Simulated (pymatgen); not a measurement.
# X-ray and neutron powder patterns of Ca₃PbO

Ca₃PbO, cubic, space group Pm3̄m (No. 221), with a = 4.847 Å. Both patterns were computed from this one structure by kinematic theory, for Cu Kα radiation (1.5418 Å) and neutrons of 2.0775 Å (nuclear scattering alone). The axis d doesn’t depend on the wavelength, so lines of the same planes stand at the same place.

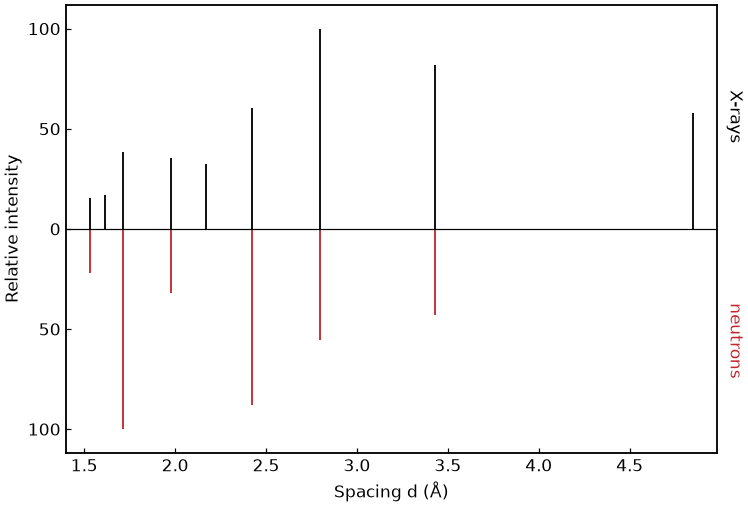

In the range that both cover, (111) (d = 2.798 Å) is the strongest line with X-rays and (220) (d = 1.714 Å) with neutrons. (220) goes from 38 % with X-rays to 100 % with neutrons. (111) goes from 100 % with X-rays to 56 % with neutrons. X-rays scatter from electrons, so Pb with 82 of them outweighs O with 8, and the atoms' scattering falls off towards small d. Neutrons scatter from nuclei, without such a fall-off, and with scattering lengths that have nothing to do with the number of electrons: 9.4 fm for Pb, 4.7 fm for Ca and 5.8 fm for O. The X-ray pattern was computed with B factors of 0.6 to 0.8 Å², the neutron pattern with the atoms at rest. Both patterns are scaled to their strongest line in the range shown; lines under about 0.5 % are missing.

Run times and hardware (pymatgen, Ca3PbO), all on 1 thread of Arm Neoverse V2, shared host:

| run | wall time |
| --- | --- |
| X-ray powder pattern | 1.5 s |
| neutron powder pattern | 1.5 s |
